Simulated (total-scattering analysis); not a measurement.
# Chemical order in liquid Fe₅₂Co₄₈

The sample is liquid Fe₅₂Co₄₈ at 1470 K, 400 atoms in a periodic box. The method: classical molecular dynamics, 2NN MEAM potential (Wang, Kwon, Kim and Lee, npj Comput. Mater. 9, 60 (2023)). The density is 7.59 g/cm³. All curves are averages over 8.0 ps. How it was made: 400 atoms placed at random at 7.37 g/cm³, melted at 2440 K for 8 ps, cooled at 200 K/ps. Whether it lies above its melting point isn't tested.

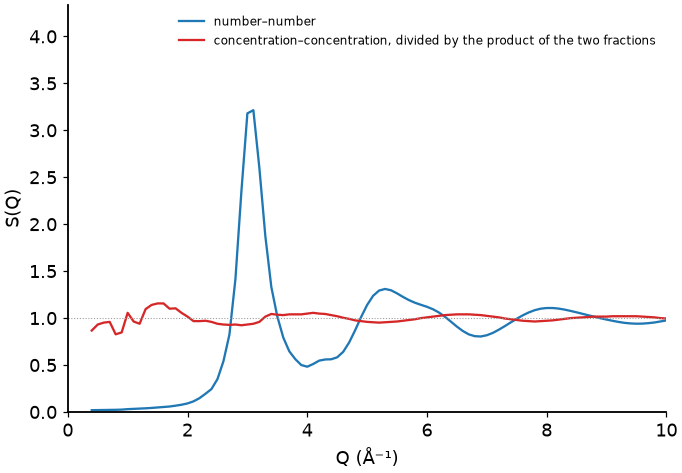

The number–number function only asks where atoms sit, not which kind they are. It is highest at 3.06 Å⁻¹. The concentration function asks how Fe and Co are spread over those places. It stays between 0.83 and 1.15, near the 1 of a random mix, so the two kinds hardly care which neighbour they get.

Measured cost: 3.1 min on 1 thread of Intel Xeon 6975P-C (Granite Rapids), shared host (LAMMPS, dynamics of 29927 steps in all, Fe21Co19, 400 atoms).
